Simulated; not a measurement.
**Run report: C, geometry relaxation (part 1 of 2)**

- system: C (P6₃/mmc, 4 atoms in the cell)
- method: DFT PBEsol, scalar-relativistic, plane waves, PAW, no spin polarisation

The structure derives from an entry of the Crystallography Open Database. It belongs to a series of runs on one base structure; here: relaxed at 15 GPa. Figures and captions count atoms from 1; the log counts them from 0 in places.

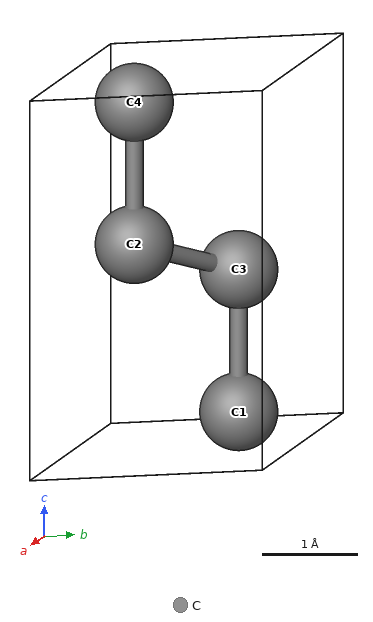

*The starting structure (ball-and-stick view of the cell of the calculation, seen slightly off an axis; atoms are numbered from 1 in the order of the input).*

Near neighbours in the crystal (not all of them lie inside the picture): C has 4 C at 1.53 to 1.55 Å.

Results in brief

| quantity | value |
| --- | --- |
| outcome | converged |
| space group (tolerance 0.01 Å) | P6₃/mmc (194) |
| electrons treated | 16 |
| free energy | −986.5450 eV |
| Fermi energy | 14.341 eV |
| gap on the k-point mesh | 2.92 eV |
| pressure | 14.99 GPa |
| final volume | 21.80 Å³ |
| largest force (length of the vector) at the end | under 0.001 eV/Å |
| final cell | a = 2.473 Å, b = 2.473 Å, c = 4.118 Å, α = 90.00°, β = 90.00°, γ = 120.00° |
| hardware | 1 thread of Intel Xeon (Granite Rapids), 192 GiB of memory available, shared host |
| wall time | 5.2 s |
| peak memory | 0.34 GiB |

Notes

The cell was relaxed to the target pressure of the input; what is minimised is then the enthalpy E + pV.

The input
```yaml
crystal:
  lattice:
    - [2.4844291877, 0.0, 0.0]
    - [-1.2422145939, 2.1515787905, 0.0]
    - [0.0, 0.0, 4.1374179001]
  atoms:
    - { symbol: C, position: [0.3333333333, 0.6666666667, 0.0628717356] }
    - { symbol: C, position: [0.6666666667, 0.3333333333, 0.5628717356] }
    - { symbol: C, position: [0.3333333333, 0.6666666667, 0.4371282644] }
    - { symbol: C, position: [0.6666666667, 0.3333333333, 0.9371282644] }
basis:
  ecutwfc: 420
kpoints:
  mp_grid: { grid: [12, 12, 6] }
hamiltonian:
  xc: pbesol
scf:
  occupations: { method: fixed }
output:
  forces: true
  stress: true
  eigenvalues: true
relax:
  adjacent_minimum: "off"
  f_tol: 0.001
  max_steps: 60
  cell: { stress_tol: 0.02, p_target: 15.0 }
```

Run as:
```bash
dft run input.yaml --threads 1 --pin off --max-ram 3072MiB --backend cpu --events-out ev --progress --plain --runs-dir out
```

Log
```
Engine: dft, x86_64-unknown-linux-gnu
Pseudopotentials: kind: paw
Pseudopotential: C, paw, valence charge 4, recommended cutoff 420 eV (normal), C.paw
Functional definition: PBEsol
  exchange = pbesol_x
  correlation = pbesol_c
Crystal: 4 atoms, lattice volume = 22.116 Å³
Basis set: ecut = 420 eV, 403 PW (Γ), exchange–correlation on 36×36×60 points (8 copies of the dense FFT grid, shifted against one another)
Bands: 12, of which v1, the nominal top of the filled ones, is band 8 counted from 1 (7 counted from 0)
Symmetry: 24 space group operations
Space group: P63/mmc (ITA 194), of the structure as read, at distance tolerance 2.8e-5 Å
k-points: 76 of 864
Non-local potential: C, projectors of the file, l = 0: 2, l = 1: 2, l = 2: 1
PAW form: soft (Blöchl's): semilocal exchange-correlation on the pseudo side does not see the compensation charge
PAW frozen core: C, regenerated for the run's functional, and the local potential with it (the file was generated under x = pbe(κ = 0.804, μ = 0.2195149727645171), c = pbe(β = 0.06672455060314922))
PAW one-centre angular grid: C, 110 points (default); XC on 64 Gauss nodes
Initial density: superposition of atomic densities (neutral atoms: chi_scale 0, normalization atom), corrected by the library's trained network
Initial wavefunctions: pseudopotential atomic-orbital guess
Functional: x = pbesol(κ = 0.804, μ = 0.12345679012345678), c = pbesol(β = 0.046)
SCF iter   1: F=—  HF=-986.573018 eV  |F-HF|=—  |Δ(HF+E_count)|=         —  Δρ=9.42e-3  dr2=1.39e-2  ethr=1.77e-3  ⟨swp⟩=4.5  Hψ=4729  notcnv=0  defer=122
preconditioner: auto → none  [insulator: Δε(μ)=2.934 eV  Ē_g=17.157 eV  n_scr=2 (ndim 8)  ℏωp=31.6 eV  f_vac=0.000  ε∞_Penn≈4.4]
SCF iter   2: F=—  HF=-986.567927 eV  |F-HF|=—  |Δ(HF+E_count)|=   5.09e-3  Δρ=3.44e-3  dr2=1.70e-3  ethr=8.70e-5  ⟨swp⟩=2.4  Hψ=1860  notcnv=0  defer=147
SCF iter   3: F=—  HF=-986.567319 eV  |F-HF|=—  |Δ(HF+E_count)|=   6.09e-4  Δρ=3.60e-4  dr2=7.57e-6  ethr=1.06e-5  ⟨swp⟩=2.5  Hψ=1610  notcnv=0  defer=147
SCF iter   4: F=—  HF=-986.567313 eV  |F-HF|=—  |Δ(HF+E_count)|=   5.44e-6  Δρ=3.24e-5  dr2=1.66e-7  ethr=4.73e-8  ⟨swp⟩=1.8  Hψ=1185  notcnv=0  defer=8
iter 5 did not close the SCF: its close was put off for the readings that it lacked (scf_convergence_deferred on its scf_iter line)
SCF iter   5: F=-986.567313 eV  HF=-986.567313 eV  |F-HF|=1.87e-9  |Δ(HF+E_count)|=   6.61e-8  Δρ=7.26e-6  dr2=5.34e-9  ethr=1.03e-9  ⟨swp⟩=2.8  Hψ=1602  notcnv=0  defer=9
SCF iter   6: F=-986.567313 eV  HF=-986.567313 eV  |F-HF|=1.27e-11  |Δ(HF+E_count)|=   1.23e-9  Δρ=5.41e-7  dr2=1.44e-11  ethr=3.34e-11  ⟨swp⟩=3.2  Hψ=4084  notcnv=0
SCF 1 converged in 6 iterations: F = -986.567313 eV  dr2 = 1.44e-11
  greatest PAW one-centre occupation: 0.647 electrons in one spin orbital (limit 2), on the C atom at site 3 (counted from 0), in its partial waves of l = 0
relax step   1: F+E_penalty+E_count = -986.56731307 eV  Δ(F+E_penalty+E_count) = +0.000e0 eV  max|allowed force component| = 1.527e-5 eV/Å  Δτ_max = 0.0000 Å  P = +7.996 GPa  Ω = 22.116 Å³  (6 SCF iters, dr2 threshold 1.00e-7 eV, accepted)
Crystal: 4 atoms, lattice volume = 21.916 Å³
Initial density: handed on by an earlier stage of this run
Initial wavefunctions: those handed on with the density
iter 1 solved again at ethr=7.55e-6 eV; its pass at ethr=3.10e-3 eV (dr2=1.21e-3 eV) is discarded
SCF iter   1: F=—  HF=-986.556238 eV  |F-HF|=—  |Δ(HF+E_count)|=         —  Δρ=2.47e-3  dr2=1.13e-3  ethr=7.55e-6  ⟨swp⟩=1.8  Hψ=4986  notcnv=0  defer=125
preconditioner: auto → none  [insulator: Δε(μ)=2.966 eV  Ē_g=17.275 eV  n_scr=2 (ndim 8)  ℏωp=31.7 eV  f_vac=0.000  ε∞_Penn≈4.4]
SCF iter   2: F=—  HF=-986.555853 eV  |F-HF|=—  |Δ(HF+E_count)|=   3.85e-4  Δρ=8.58e-4  dr2=1.42e-4  ethr=7.08e-6  ⟨swp⟩=3.0  Hψ=1657  notcnv=0  defer=147
SCF iter   3: F=—  HF=-986.555805 eV  |F-HF|=—  |Δ(HF+E_count)|=   4.78e-5  Δρ=6.43e-5  dr2=3.32e-7  ethr=2.50e-9  ⟨swp⟩=5.7  Hψ=6248  notcnv=0
SCF iter   4: F=-986.555805 eV  HF=-986.555805 eV  |F-HF|=6.85e-10  |Δ(HF+E_count)|=   3.35e-7  Δρ=2.94e-6  dr2=1.39e-9  ethr=2.08e-9  ⟨swp⟩=2.9  Hψ=4090  notcnv=0
SCF 2 converged in 4 iterations: F = -986.555805 eV  dr2 = 1.39e-9
  greatest PAW one-centre occupation: 0.649 electrons in one spin orbital (limit 2), on the C atom at site 3 (counted from 0), in its partial waves of l = 0
relax step   2: F+E_penalty+E_count = -986.55580526 eV  Δ(F+E_penalty+E_count) = +1.151e-2 eV  max|allowed force component| = 2.187e-4 eV/Å  Δτ_max = 0.0002 Å  P = +12.534 GPa  Ω = 21.916 Å³  energy of the carried Pulay correction = +1.330e-3 eV  (4 SCF iters, dr2 threshold 4.00e-7 eV, accepted)
Crystal: 4 atoms, lattice volume = 21.808 Å³
iter 1 solved again at ethr=2.24e-6 eV; its pass at ethr=3.10e-3 eV (dr2=3.58e-4 eV) is discarded
SCF iter   1: F=—  HF=-986.547407 eV  |F-HF|=—  |Δ(HF+E_count)|=         —  Δρ=1.35e-3  dr2=3.36e-4  ethr=2.24e-6  ⟨swp⟩=1.0  Hψ=4862  notcnv=0  defer=9
preconditioner: auto → none  [insulator: Δε(μ)=2.936 eV  Ē_g=17.331 eV  n_scr=2 (ndim 8)  ℏωp=31.8 eV  f_vac=0.000  ε∞_Penn≈4.4]
SCF iter   2: F=—  HF=-986.547288 eV  |F-HF|=—  |Δ(HF+E_count)|=   1.19e-4  Δρ=4.69e-4  dr2=4.23e-5  ethr=2.10e-6  ⟨swp⟩=2.0  Hψ=1501  notcnv=0  defer=100
SCF iter   3: F=-986.547275 eV  HF=-986.547275 eV  |F-HF|=9.27e-8  |Δ(HF+E_count)|=   1.30e-5  Δρ=3.52e-5  dr2=9.90e-8  ethr=2.50e-9  ⟨swp⟩=6.3  Hψ=6295  notcnv=0
SCF 3 converged in 3 iterations: F = -986.547275 eV  dr2 = 9.90e-8
  greatest PAW one-centre occupation: 0.650 electrons in one spin orbital (limit 2), on the C atom at site 3 (counted from 0), in its partial waves of l = 0
relax step   3: F+E_penalty+E_count = -986.54727488 eV  Δ(F+E_penalty+E_count) = +8.530e-3 eV  max|allowed force component| = 1.867e-3 eV/Å  Δτ_max = 0.0000 Å  P = +15.048 GPa  Ω = 21.808 Å³  energy of the carried Pulay correction = +2.049e-3 eV  (3 SCF iters, dr2 threshold 4.00e-7 eV, accepted)
Crystal: 4 atoms, lattice volume = 21.810 Å³
iter 1 solved again at ethr=1.29e-9 eV; its pass at ethr=3.10e-3 eV (dr2=2.07e-7 eV) is discarded
SCF iter   1: F=—  HF=-986.547448 eV  |F-HF|=—  |Δ(HF+E_count)|=         —  Δρ=4.89e-5  dr2=2.05e-7  ethr=1.29e-9  ⟨swp⟩=2.6  Hψ=5261  notcnv=0
preconditioner: auto → none  [insulator: Δε(μ)=2.923 eV  Ē_g=17.328 eV  n_scr=2 (ndim 8)  ℏωp=31.8 eV  f_vac=0.000  ε∞_Penn≈4.4]
SCF iter   2: F=—  HF=-986.547442 eV  |F-HF|=—  |Δ(HF+E_count)|=   5.42e-6  Δρ=2.04e-5  dr2=3.06e-8  ethr=1.28e-9  ⟨swp⟩=2.5  Hψ=1550  notcnv=0
SCF iter   3: F=-986.547442 eV  HF=-986.547442 eV  |F-HF|=6.29e-10  |Δ(HF+E_count)|=   1.06e-8  Δρ=2.35e-6  dr2=4.91e-10  ethr=1.62e-10  ⟨swp⟩=5.0  Hψ=4153  notcnv=0
SCF 4 converged in 3 iterations: F = -986.547442 eV  dr2 = 4.91e-10
relax step   4: F+E_penalty+E_count = -986.54744230 eV  Δ(F+E_penalty+E_count) = -1.674e-4 eV  max|allowed force component| = 5.580e-4 eV/Å  Δτ_max = 0.0000 Å  P = +14.996 GPa  Ω = 21.810 Å³  energy of the carried Pulay correction = +2.035e-3 eV  (3 SCF iters, dr2 threshold 2.59e-8 eV, accepted)
iter 1 solved again at ethr=3.37e-11 eV; its pass at ethr=3.10e-3 eV (dr2=5.39e-9 eV) is discarded
SCF iter   1: F=—  HF=-986.547437 eV  |F-HF|=—  |Δ(HF+E_count)|=         —  Δρ=7.75e-6  dr2=6.28e-9  ethr=3.37e-11  ⟨swp⟩=2.2  Hψ=5433  notcnv=0
preconditioner: auto → none  [insulator: Δε(μ)=2.924 eV  Ē_g=17.328 eV  n_scr=2 (ndim 8)  ℏωp=31.8 eV  f_vac=0.000  ε∞_Penn≈4.4]
SCF iter   2: F=-986.547432 eV  HF=-986.547432 eV  |F-HF|=8.41e-12  |Δ(HF+E_count)|=   5.40e-6  Δρ=3.45e-6  dr2=1.01e-9  ethr=2.85e-11  ⟨swp⟩=2.7  Hψ=3457  notcnv=0
SCF 5 converged in 2 iterations: F = -986.547432 eV  dr2 = 1.01e-9
relax step   5: F+E_penalty+E_count = -986.54743199 eV  Δ(F+E_penalty+E_count) = +1.031e-5 eV  max|allowed force component| = 6.592e-5 eV/Å  Δτ_max = 0.0000 Å  P = +15.000 GPa  Ω = 21.810 Å³  energy of the carried Pulay correction = +2.036e-3 eV  (2 SCF iters, dr2 threshold 4.57e-9 eV, accepted)
Initial wavefunctions: pseudopotential atomic-orbital guess (no wavefunctions were taken with the density)
iter 1 solved again at ethr=8.99e-9 eV; its pass at ethr=3.10e-3 eV (dr2=1.44e-6 eV) is discarded
SCF iter   1: F=—  HF=-986.545592 eV  |F-HF|=—  |Δ(HF+E_count)|=         —  Δρ=1.13e-4  dr2=3.95e-7  ethr=8.99e-9  ⟨swp⟩=3.0  Hψ=7418  notcnv=0  defer=141
SCF iter   2: F=—  HF=-986.545587 eV  |F-HF|=—  |Δ(HF+E_count)|=   5.09e-6  Δρ=5.59e-5  dr2=8.78e-8  ethr=2.47e-9  ⟨swp⟩=1.1  Hψ=959  notcnv=0  defer=142
SCF iter   3: F=—  HF=-986.545587 eV  |F-HF|=—  |Δ(HF+E_count)|=   1.05e-7  Δρ=2.86e-6  dr2=2.28e-10  ethr=5.49e-10  ⟨swp⟩=2.0  Hψ=1523  notcnv=0  defer=141
SCF iter   4: F=-986.545587 eV  HF=-986.545587 eV  |F-HF|=2.96e-12  |Δ(HF+E_count)|=  3.70e-10  Δρ=2.32e-7  dr2=2.66e-12  ethr=1.00e-12  ⟨swp⟩=9.1  Hψ=5212  notcnv=0
SCF 6 converged in 4 iterations: F = -986.545587 eV  dr2 = 2.66e-12
relax step   6: F+E_penalty+E_count = -986.54558691 eV  Δ(F+E_penalty+E_count) = +1.845e-3 eV  max|allowed force component| = 7.049e-5 eV/Å  Δτ_max = 0.0000 Å  P = +14.852 GPa  Ω = 21.810 Å³  stress off target by 1.50e-1 GPa  SCF on the basis re-selected at this cell (its energy is not comparable with the rows above)  (4 SCF iters)
basis re-selected at this cell: Δ(F+E_penalty+E_count) = +1.845e-3 eV, ΔP = -0.148 GPa vs the last step (what re-selecting the basis moved, of the pressure what is left beyond the Pulay correction that the steps carried, after the strain that the cell walked since its last selection, with what the two solves' SCF thresholds leave and, on support functions, any second-order correction that the steps lacked; it is no measure of the basis error at this ecutwfc). This SCF's stress stands 1.50e-1 GPa from its target on what of the cell is left free (relax.cell.stress_tol is 2.00e-2 GPa) and its largest allowed force component is 7.05e-5 eV/Å (relax.f_tol is 1.00e-3 eV/Å): not within both, so this SCF does not close the relaxation
Crystal: 4 atoms, lattice volume = 21.804 Å³
iter 1 solved again at ethr=7.42e-9 eV; its pass at ethr=3.10e-3 eV (dr2=1.19e-6 eV) is discarded
```
